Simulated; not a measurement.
# The crystal structure of LiFeAs

LiFeAs (space group P4/nmm, No. 129), with a = 3.673 Å and c = 5.918 Å. The picture shows the structure after relaxing cell and atoms with PBEsol with D3(BJ) dispersion.

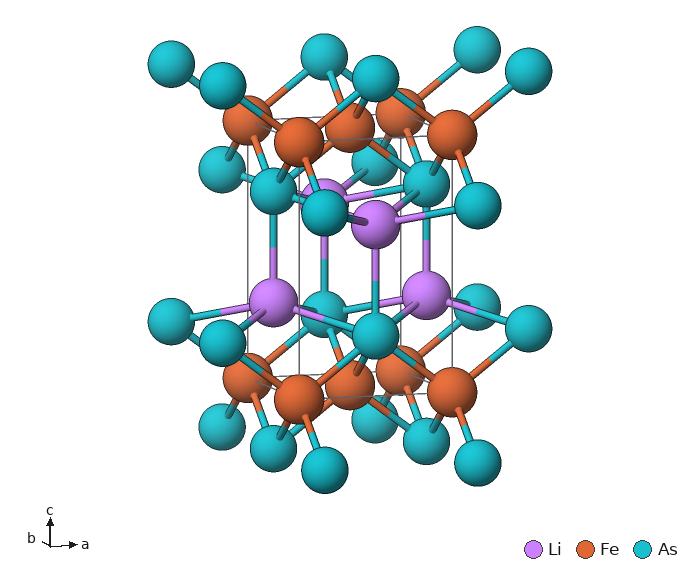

The frame is the conventional cell. Atoms beyond the cell are drawn where they complete the neighbours of those inside.

Each Li has five As neighbours, 2.56–2.67 Å away, at the corners of a square pyramid. Around each Fe lie four As, at the corners of a tetrahedron, 2.30 Å away. The LiAs₅ square pyramids share edges and corners with one another. The FeAs₄ tetrahedra share edges and corners with one another. Each As is bound to four Fe and five Li. Taken together, the bonds run through the whole crystal in three dimensions.

With 2 formula units in a cell of 79.8 Å³ the density is 5.73 g/cm³.

Measured cost: 5.7 s on 1 × NVIDIA GB200 with 16 threads of Arm Neoverse V2, shared host (cell relaxation, PBEsol+D3(BJ), spin-polarised, LiFeAs, 6 atoms, k-mesh 12×12×8, cutoff 420 eV).
